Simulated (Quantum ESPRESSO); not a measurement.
# Bands by layer and vacuum level of monolayer P, strain -2 %, part 4 of 5

Aim: the bands that angle-resolved photoemission would see on monolayer P, strain -2 %, and the vacuum level.

Quantum ESPRESSO 7.5; DFT, PBEsol, plane waves, ultrasoft GBRV pseudopotentials, scalar-relativistic.

So far, gap on the k-mesh (eV): step 2 (the crystal that the slab is cut from) 0.0576; step 3 (relaxation) 0.476; step 4 (self-consistent run) 0.476.

**6. Projected DOS and spectra**

projwfc.x splits the states by atom and shell, which the spectra need, since each shell has its own cross section.

projwfc.in

```
&projwfc
  prefix = 'pes'
  outdir = './tmp'
  filpdos = 'pes'
  ngauss = 0
  degauss = 0.00882
  DeltaE = 0.05
  Emin = -30.77
  Emax = 11.23
/
```

On the command line:

```console
> OMP_NUM_THREADS=1 mpirun -n 4 projwfc.x -in projwfc.in > projwfc.out
```

The log of the run:

```text
[banner, memory and clock lines left out]
Program PROJWFC v.7.5 starts

          URL

     ./tmp/pes.save/

     IMPORTANT: XC functional enforced from input :
     Exchange-correlation= PBESOL
                           (   1   4  10   8   0   0   0)
     Any further DFT definition will be discarded
     Please, verify this is what you really want

     negative rho (up, down):  2.704E-04 0.000E+00

     Gaussian broadening (read from input): ngauss,degauss=   0    0.008820

     Calling projwave ....
     one sub-group per band group will be used

     linear algebra parallelized on   4 procs

  Problem Sizes
  natomwfc =           16
  nx       =            8
  nbnd     =           18
  nkstot   =           20
  npwx     =         1760
  nkb      =           72

     Atomic states used for projection
     (read from pseudopotential files):

     state #   1: atom   1 (P  ), wfc  1 (l=0 m= 1)
     state #   2: atom   1 (P  ), wfc  2 (l=1 m= 1)
     state #   3: atom   1 (P  ), wfc  2 (l=1 m= 2)
     state #   4: atom   1 (P  ), wfc  2 (l=1 m= 3)
     state #   5: atom   2 (P  ), wfc  1 (l=0 m= 1)
     state #   6: atom   2 (P  ), wfc  2 (l=1 m= 1)
     state #   7: atom   2 (P  ), wfc  2 (l=1 m= 2)
     state #   8: atom   2 (P  ), wfc  2 (l=1 m= 3)
     state #   9: atom   3 (P  ), wfc  1 (l=0 m= 1)
     state #  10: atom   3 (P  ), wfc  2 (l=1 m= 1)
     state #  11: atom   3 (P  ), wfc  2 (l=1 m= 2)
     state #  12: atom   3 (P  ), wfc  2 (l=1 m= 3)
     state #  13: atom   4 (P  ), wfc  1 (l=0 m= 1)
     state #  14: atom   4 (P  ), wfc  2 (l=1 m= 1)
     state #  15: atom   4 (P  ), wfc  2 (l=1 m= 2)
     state #  16: atom   4 (P  ), wfc  2 (l=1 m= 3)

 k =   0.0000000000  0.0000000000  0.0000000000
==== e(   1) =   -16.55968 eV ====
     psi = 0.220*[#   1]+0.220*[#   5]+0.220*[#   9]+0.220*[#  13]+0.024*[#   2]
          +0.024*[#   6]+0.024*[#  10]+0.024*[#  14]+0.005*[#   3]+0.005*[#   7]
          +0.005*[#  11]+0.005*[#  15]
    |psi|^2 = 0.998
==== e(   2) =   -13.78700 eV ====
     psi = 0.198*[#   1]+0.198*[#   5]+0.198*[#   9]+0.198*[#  13]+0.031*[#   3]
          +0.031*[#   7]+0.031*[#  11]+0.031*[#  15]+0.019*[#   2]+0.019*[#   6]
          +0.019*[#  10]+0.019*[#  14]
    |psi|^2 = 0.993
==== e(   3) =    -9.95851 eV ====
     psi = 0.169*[#   1]+0.169*[#   5]+0.169*[#   9]+0.169*[#  13]+0.045*[#   3]
          +0.045*[#   7]+0.045*[#  11]+0.045*[#  15]+0.033*[#   2]+0.033*[#   6]
          +0.033*[#  10]+0.033*[#  14]
    |psi|^2 = 0.992
==== e(   4) =    -7.07908 eV ====
     psi = 0.187*[#   2]+0.187*[#   6]+0.187*[#  10]+0.187*[#  14]+0.044*[#   3]
          +0.044*[#   7]+0.044*[#  11]+0.044*[#  15]+0.012*[#   1]+0.012*[#   5]
          +0.012*[#   9]+0.012*[#  13]
    |psi|^2 = 0.973
==== e(   5) =    -6.08606 eV ====
     psi = 0.177*[#   3]+0.177*[#   7]+0.177*[#  11]+0.177*[#  15]+0.059*[#   2]
          +0.059*[#   6]+0.059*[#  10]+0.059*[#  14]+0.008*[#   1]+0.008*[#   5]
          +0.008*[#   9]+0.008*[#  13]
    |psi|^2 = 0.979
==== e(   6) =    -5.38662 eV ====
     psi = 0.174*[#   1]+0.174*[#   5]+0.174*[#   9]+0.174*[#  13]+0.049*[#   3]
          +0.049*[#   7]+0.049*[#  11]+0.049*[#  15]+0.025*[#   2]+0.025*[#   6]
          +0.025*[#  10]+0.025*[#  14]
    |psi|^2 = 0.990
==== e(   7) =    -4.56222 eV ====
     psi = 0.245*[#   4]+0.245*[#   8]+0.245*[#  12]+0.245*[#  16]
    |psi|^2 = 0.980
==== e(   8) =    -3.21787 eV ====
     psi = 0.195*[#   3]+0.195*[#   7]+0.195*[#  11]+0.195*[#  15]+0.034*[#   2]
          +0.034*[#   6]+0.034*[#  10]+0.034*[#  14]+0.017*[#   1]+0.017*[#   5]
          +0.017*[#   9]+0.017*[#  13]
    |psi|^2 = 0.984
==== e(   9) =    -2.74722 eV ====
     psi = 0.240*[#   4]+0.240*[#   8]+0.240*[#  12]+0.240*[#  16]
    |psi|^2 = 0.962
==== e(  10) =    -1.01595 eV ====
     psi = 0.191*[#   2]+0.191*[#   6]+0.191*[#  10]+0.191*[#  14]+0.032*[#   3]
          +0.032*[#   7]+0.032*[#  11]+0.032*[#  15]+0.010*[#   1]+0.010*[#   5]
          +0.010*[#   9]+0.010*[#  13]
    |psi|^2 = 0.931
==== e(  11) =    -0.53983 eV ====
     psi = 0.160*[#   2]+0.160*[#   6]+0.160*[#  10]+0.160*[#  14]+0.037*[#   3]
          +0.037*[#   7]+0.037*[#  11]+0.037*[#  15]+0.037*[#   1]+0.037*[#   5]
          +0.037*[#   9]+0.037*[#  13]
    |psi|^2 = 0.939
==== e(  12) =     0.47743 eV ====
     psi = 0.083*[#   3]+0.083*[#   7]+0.083*[#  11]+0.083*[#  15]+0.051*[#   1]
          +0.051*[#   5]+0.051*[#   9]+0.051*[#  13]+0.022*[#   2]+0.022*[#   6]
          +0.022*[#  10]+0.022*[#  14]
    |psi|^2 = 0.625
==== e(  13) =     1.82810 eV ====
     psi = 0.149*[#   3]+0.149*[#   7]+0.149*[#  11]+0.149*[#  15]+0.041*[#   1]
          +0.041*[#   5]+0.041*[#   9]+0.041*[#  13]+0.006*[#   2]+0.006*[#   6]
          +0.006*[#  10]+0.006*[#  14]
    |psi|^2 = 0.785
==== e(  14) =     2.67052 eV ====
     psi = 0.241*[#   4]+0.241*[#   8]+0.241*[#  12]+0.241*[#  16]
    |psi|^2 = 0.964
==== e(  15) =     3.19723 eV ====
     psi = 0.001*[#   3]+0.001*[#   7]+0.001*[#  11]+0.001*[#  15]+0.001*[#   2]
          +0.001*[#   6]+0.001*[#  10]+0.001*[#  14]
    |psi|^2 = 0.010
==== e(  16) =     3.31244 eV ====
     psi = 0.002*[#   3]+0.002*[#   7]+0.002*[#  11]+0.002*[#  15]
    |psi|^2 = 0.012
[...]
psi = 0.001*[#   2]+0.001*[#   3]+0.001*[#   6]+0.001*[#   7]+0.001*[#  10]
          +0.001*[#  11]+0.001*[#  14]+0.001*[#  15]
[...]
psi = 0.001*[#   2]+0.001*[#   6]+0.001*[#  10]+0.001*[#  14]
[...]
k =   0.0000000000  0.1650622615  0.0000000000
[...]
psi = 0.207*[#   1]+0.207*[#   5]+0.207*[#   9]+0.207*[#  13]+0.023*[#   2]
          +0.023*[#   6]+0.023*[#  10]+0.023*[#  14]+0.014*[#   4]+0.014*[#   8]
          +0.014*[#  12]+0.014*[#  16]+0.005*[#   3]+0.005*[#   7]+0.005*[#  11]
          +0.005*[#  15]
[...]
psi = 0.191*[#   1]+0.191*[#   5]+0.191*[#   9]+0.191*[#  13]+0.030*[#   3]
          +0.030*[#   7]+0.030*[#  11]+0.030*[#  15]+0.018*[#   2]+0.018*[#   6]
          +0.018*[#  10]+0.018*[#  14]+0.010*[#   4]+0.010*[#   8]+0.010*[#  12]
          +0.010*[#  16]
[...]
psi = 0.176*[#   1]+0.176*[#   5]+0.176*[#   9]+0.176*[#  13]+0.035*[#   3]
          +0.035*[#   7]+0.035*[#  11]+0.035*[#  15]+0.033*[#   2]+0.033*[#   6]
[...]
+0.005*[#  16]
[...]
+0.002*[#  16]
[...]
+0.008*[#   9]+0.008*[#  13]
[...]
+0.021*[#  15]
[...]
+0.028*[#   7]+0.028*[#  11]+0.028*[#  15]
[...]
+0.002*[#  14]
[...]
+0.018*[#   9]+0.018*[#  13]
[...]
+0.011*[#  11]+0.011*[#  15]
[...]
+0.034*[#   9]+0.034*[#  13]
[...]
+0.003*[#  11]+0.003*[#  15]
[...]
+0.004*[#  14]
[...]
+0.005*[#  14]
[...]
+0.001*[#   7]+0.001*[#  11]+0.001*[#  15]
[...]
+0.010*[#   5]+0.010*[#   9]+0.010*[#  13]
[...]
+0.001*[#   7]+0.001*[#  11]+0.001*[#  15]
[...]
k =   0.0000000000  0.3301245229  0.0000000000
[...]
+0.003*[#  15]
[...]
+0.014*[#  14]
[...]
+0.012*[#  15]
[...]
+0.005*[#  13]
[...]
+0.006*[#  13]
[...]
+0.015*[#  14]
[...]
+0.006*[#  16]
[...]
+0.001*[#  16]
[...]
+0.034*[#   5]+0.034*[#   9]+0.034*[#  13]
[...]
psi = 0.002*[#   4]+0.002*[#   8]+0.002*[#  12]+0.002*[#  16]
[...]
+0.002*[#   7]+0.002*[#  11]+0.002*[#  15]
[...]
k =   0.0000000000  0.4951867844  0.0000000000
[...]
psi = 0.002*[#   4]+0.002*[#   8]+0.002*[#  12]+0.002*[#  16]
[...]
+0.002*[#   7]+0.002*[#  11]+0.002*[#  15]
[...]
k =   0.0000000000 -0.6602490459  0.0000000000
[...]
+0.003*[#   5]+0.003*[#   9]+0.003*[#  13]
[...]
+0.003*[#   5]+0.003*[#   9]+0.003*[#  13]
[...]
k =   0.1666666667  0.0000000000  0.0000000000
[...]
psi = 0.245*[#   4]+0.245*[#   8]+0.245*[#  12]+0.245*[#  16]
[...]
psi = 0.240*[#   4]+0.240*[#   8]+0.240*[#  12]+0.240*[#  16]
[...]
psi = 0.237*[#   4]+0.237*[#   8]+0.237*[#  12]+0.237*[#  16]
[...]
+0.002*[#   6]+0.002*[#  10]+0.002*[#  14]
[...]
psi = 0.215*[#   4]+0.215*[#   8]+0.215*[#  12]+0.215*[#  16]
[...]
k =   0.1666666667  0.1650622615  0.0000000000
[...]
+0.002*[#   6]+0.002*[#  10]+0.002*[#  14]
[...]
k =   0.1666666667  0.3301245229  0.0000000000
[...]
k =   0.1666666667  0.4951867844  0.0000000000
[...]
k =   0.1666666667 -0.6602490459  0.0000000000
[...]
k =   0.3333333333  0.0000000000  0.0000000000
[...]
psi = 0.244*[#   4]+0.244*[#   8]+0.244*[#  12]+0.244*[#  16]
[...]
psi = 0.241*[#   4]+0.241*[#   8]+0.241*[#  12]+0.241*[#  16]
[...]
psi = 0.234*[#   4]+0.234*[#   8]+0.234*[#  12]+0.234*[#  16]
[...]
psi = 0.220*[#   4]+0.220*[#   8]+0.220*[#  12]+0.220*[#  16]
[...]
+0.002*[#   6]+0.002*[#  10]+0.002*[#  14]
[...]
k =   0.3333333333  0.1650622615  0.0000000000
[...]
+0.002*[#   6]+0.002*[#  10]+0.002*[#  14]
[...]
k =   0.3333333333  0.3301245229  0.0000000000
[...]
+0.002*[#   7]+0.002*[#  11]+0.002*[#  15]
[...]
k =   0.3333333333  0.4951867844  0.0000000000
[...]
k =   0.3333333333 -0.6602490459  0.0000000000
[...]
k =  -0.5000000000  0.0000000000  0.0000000000
[...]
psi = 0.243*[#   4]+0.243*[#   8]+0.243*[#  12]+0.243*[#  16]
[...]
psi = 0.243*[#   4]+0.243*[#   8]+0.243*[#  12]+0.243*[#  16]
[...]
psi = 0.229*[#   4]+0.229*[#   8]+0.229*[#  12]+0.229*[#  16]
[...]
psi = 0.229*[#   4]+0.229*[#   8]+0.229*[#  12]+0.229*[#  16]
[...]
+0.002*[#   5]+0.002*[#   9]+0.002*[#  13]
[...]
+0.002*[#   5]+0.002*[#   9]+0.002*[#  13]
[...]
k =  -0.5000000000  0.1650622615  0.0000000000
[...]
k =  -0.5000000000  0.3301245229  0.0000000000
[...]
k =  -0.5000000000  0.4951867844  0.0000000000
[...]
+0.003*[#   9]+0.003*[#  13]
[...]
+0.003*[#   9]+0.003*[#  13]
[...]
+0.015*[#  12]+0.015*[#  16]
[...]
+0.015*[#  12]+0.015*[#  16]
[...]
k =  -0.5000000000 -0.6602490459  0.0000000000
[...]
+0.022*[#  10]+0.022*[#  14]
[...]
+0.022*[#  10]+0.022*[#  14]
[...]
+0.058*[#  10]+0.058*[#  14]
[...]
+0.058*[#  10]+0.058*[#  14]
[...]
==== e(  11) =     1.28823 eV ====
     psi = 0.127*[#   2]+0.127*[#   6]+0.127*[#  10]+0.127*[#  14]+0.024*[#   1]
[...]
+0.005*[#  16]
    |psi|^2 = 0.662
==== e(  12) =     1.28823 eV ====
     psi = 0.127*[#   2]+0.127*[#   6]+0.127*[#  10]+0.127*[#  14]+0.024*[#   1]
[...]
+0.005*[#  16]
    |psi|^2 = 0.662
==== e(  13) =     3.60347 eV ====
     psi = 0.112*[#   3]+0.112*[#   7]+0.112*[#  11]+0.112*[#  15]+0.094*[#   4]
[...]
+0.003*[#  14]
    |psi|^2 = 0.868
==== e(  14) =     3.60347 eV ====
     psi = 0.112*[#   3]+0.112*[#   7]+0.112*[#  11]+0.112*[#  15]+0.094*[#   4]
[...]
+0.003*[#  14]
    |psi|^2 = 0.868
==== e(  15) =     4.84840 eV ====
     psi = 0.045*[#   4]+0.045*[#   8]+0.045*[#  12]+0.045*[#  16]+0.034*[#   3]
          +0.034*[#   7]+0.034*[#  11]+0.034*[#  15]+0.003*[#   1]+0.003*[#   5]
          +0.003*[#   9]+0.003*[#  13]+0.001*[#   2]+0.001*[#   6]+0.001*[#  10]
          +0.001*[#  14]
    |psi|^2 = 0.332
==== e(  16) =     4.84840 eV ====
     psi = 0.045*[#   4]+0.045*[#   8]+0.045*[#  12]+0.045*[#  16]+0.034*[#   3]
          +0.034*[#   7]+0.034*[#  11]+0.034*[#  15]+0.003*[#   1]+0.003*[#   5]
          +0.003*[#   9]+0.003*[#  13]+0.001*[#   2]+0.001*[#   6]+0.001*[#  10]
          +0.001*[#  14]
    |psi|^2 = 0.332
==== e(  17) =     4.85206 eV ====
     psi = 0.059*[#   2]+0.059*[#   6]+0.059*[#  10]+0.059*[#  14]+0.009*[#   3]
          +0.009*[#   7]+0.009*[#  11]+0.009*[#  15]+0.004*[#   4]+0.004*[#   8]
          +0.004*[#  12]+0.004*[#  16]+0.001*[#   1]+0.001*[#   5]+0.001*[#   9]
          +0.001*[#  13]
    |psi|^2 = 0.295
==== e(  18) =     4.85206 eV ====
     psi = 0.059*[#   2]+0.059*[#   6]+0.059*[#  10]+0.059*[#  14]+0.009*[#   3]
          +0.009*[#   7]+0.009*[#  11]+0.009*[#  15]+0.004*[#   4]+0.004*[#   8]
          +0.004*[#  12]+0.004*[#  16]+0.001*[#   1]+0.001*[#   5]+0.001*[#   9]
          +0.001*[#  13]
    |psi|^2 = 0.295

Lowdin Charges:

     Atom #   1: total charge =   4.9109, s =  1.6214,
     Atom #   1: total charge =   4.9109, p =  3.2895, pz=  1.1793, px=  1.1271, py=  0.9831,
     Atom #   2: total charge =   4.9109, s =  1.6214,
     Atom #   2: total charge =   4.9109, p =  3.2895, pz=  1.1793, px=  1.1271, py=  0.9831,
     Atom #   3: total charge =   4.9109, s =  1.6214,
     Atom #   3: total charge =   4.9109, p =  3.2895, pz=  1.1793, px=  1.1271, py=  0.9831,
     Atom #   4: total charge =   4.9109, s =  1.6214,
     Atom #   4: total charge =   4.9109, p =  3.2895, pz=  1.1793, px=  1.1271, py=  0.9831,
     Spilling Parameter:   0.0178
```

Run time: 1.4 s. Hardware: 4 MPI ranks of AMD EPYC 9R14 (Zen 4), shared host.

This step gave:

- zero of energy: valence-band maximum
- gap from the DOS mesh: 0.476 eV
- share of occupied states in no projected shell: 0.0169 of the occupied states in the window

The DOS has structure finer than the step of the table below, so its rows give means over 1 eV, whole bins alone (the curve runs from -15.9 to 5.12 eV). Peaks (eV: height): total -5.2: 3.27, -3.5: 4.04, -2.2: 3.23, -1.8: 3.86, 2.5: 4.38, 3.0: 4.63, 4.4: 5.03; P 3p -5.2: 2.88, -3.5: 3.50, -2.2: 2.67, -1.8: 3.24, 2.5: 3.05, 3.0: 3.23, 4.4: 2.70; P 3s -14.7: 1.11, -14.1: 0.886, -13.3: 1.13, -12.7: 1.9, -12.1: 1.32, -9.7: 1.37, -9.3: 1.7.

Table of DOS by E, zero at the valence-band maximum; means over each step; values in states/eV/cell:

```csv
E (eV),total,P 3p,P 3s
-15,0.800,0.179,0.619
-14,0.758,0.221,0.534
-13,1.30,0.349,0.942
-12,0.906,0.245,0.656
-11,0.409,0.140,0.266
-10,0.988,0.390,0.587
-9,1.42,0.581,0.821
-8,0.733,0.346,0.378
-7,0.360,0.220,0.133
-6,1.47,1.28,0.161
-5,2.15,1.86,0.255
-4,1.90,1.56,0.304
-3,2.20,1.95,0.200
-2,2.51,2.12,0.322
-1,1.75,1.46,0.237
0,0.323,0.273,0.0354
1,1.08,0.812,0.151
2,2.48,1.79,0.308
3,3.19,2.33,0.293
4,2.76,1.76,0.204
```

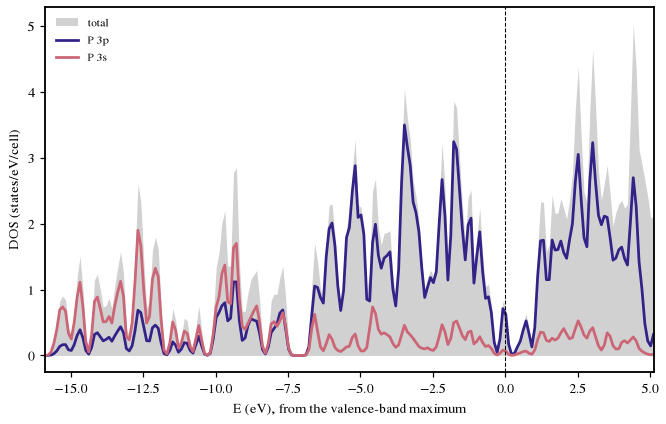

DOS against E.

Sums over each group's atoms; a table of it gives point samples, which can step over narrow peaks. DOS of the group against E, zero at the valence-band maximum; values in states/eV:

```csv
E (eV),layer 1: P 3p,layer 2: P 3p,layer 1: P 3s,layer 2: P 3s
-15.0,0.0511,0.0511,0.176,0.176
-12.5,0.225,0.225,0.557,0.557
-10.0,0.228,0.228,0.304,0.304
-7.5,0.114,0.114,0.117,0.117
-5.0,1.00,1.00,0.0524,0.0524
-2.5,0.580,0.580,0.0510,0.0510
0.0,0.291,0.291,0.0315,0.0315
2.5,1.29,1.29,0.214,0.214
```

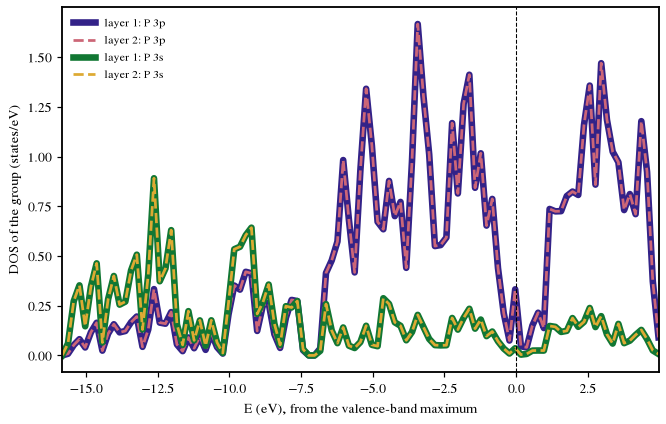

DOS of the group, plotted against E.

This run's widths, added to any smearing of the DOS itself: Gaussian 0.6 eV, Lorentzian 0.05 eV plus 0.05 an eV of depth. Table of intensity by binding energy, zero at the valence-band maximum; values in % of the maximum within 13 eV:

```csv
binding energy (eV),21.2 eV,40.8 eV,60 eV,1486.7 eV,9251.7 eV
-1,1.21,1.40,1.34,1.28,0.920
0,16.2,15.7,15.8,12.2,7.01
1,69.5,69.7,69.6,56.9,35.0
2,92.3,91.6,91.8,73.9,44.6
3,83.5,78.1,80.1,58.5,30.9
4,70.2,73.2,72.2,62.3,40.8
5,78.2,75.8,76.7,59.4,34.1
6,58.0,57.8,57.9,46.6,28.2
7,16.8,24.2,21.6,26.5,22.8
8,19.5,39.2,32.3,50.0,48.3
9,27.1,62.6,50.1,83.4,82.9
10,21.4,52.8,42.0,71.2,71.2
11,6.90,28.9,22.5,40.2,41.0
12,-,52.9,40.1,76.3,79.3
13,-,59.4,45.0,85.9,89.3
14,-,45.7,34.7,65.8,68.4
15,-,34.8,26.0,51.2,53.7
```

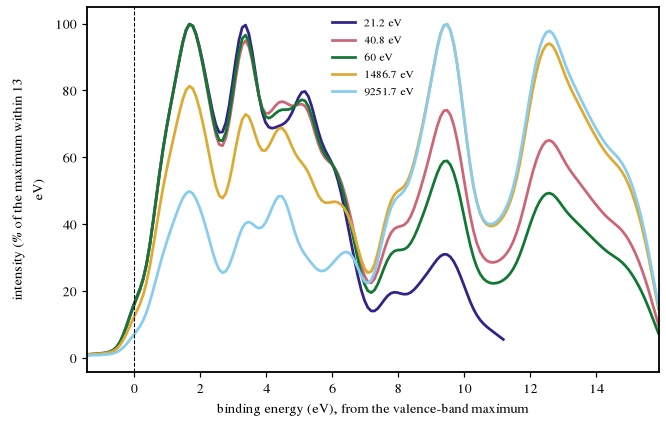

Intensity against binding energy.

Maxima picked by a test of local sharpness, so broad peaks and shoulders can be missing; peaks within 0.45 eV of a curve's cut are left out. Valence peaks, by row:

```csv
photon energy (eV),binding energy (eV),height (% of the maximum within 13 eV),main shell,its share (%)
21.2,9.404,31.07,P 3p,77.52
21.2,7.904,19.66,P 3p,83.3
21.2,5.154,79.86,P 3p,97.73
21.2,3.354,99.82,P 3p,97.63
21.2,1.704,100,P 3p,96.9
40.8,12.55,65.13,P 3s,83.3
40.8,9.454,74.27,P 3s,74.04
40.8,5.054,75.97,P 3p,80.17
40.8,4.454,76.7,P 3p,68.3
40.8,3.354,94.99,P 3p,80.8
40.8,1.704,100,P 3p,76.31
60,12.55,49.34,P 3s,75.84
60,9.454,59.06,P 3s,64.21
60,5.104,77.3,P 3p,87.02
60,3.354,96.72,P 3p,87
60,1.704,100,P 3p,83.66
1487,12.55,94.08,P 3s,93.49
1487,9.454,100,P 3s,89.15
1487,4.454,68.9,P 3s,57.21
1487,3.404,72.96,P 3p,58.88
1487,1.704,81.35,P 3p,52.8
9252,12.55,97.86,P 3s,98.9
9252,9.454,100,P 3s,98.09
9252,6.404,31.75,P 3s,89.9
9252,4.454,48.55,P 3s,89.33
9252,3.454,40.72,P 3s,81.72
9252,1.654,49.83,P 3s,84.91
```

(Continued in part 5 of 5.)

[Logs are printed without paths, hosts, clocks, repeated set-up lines and the standing remarks that a program may print on its own settings, such as how far it seeks lower states.]

[Hosts, paths, dates, database ids (printed as entryN), source tags and the programs' standing remarks are cut or masked in the printed files.]

[Maps of the electrostatic potential energy from the unnamed code leave out the sawtooth potential of an applied field or a dipole correction, so their vacuum need not be flat; work functions include it.]
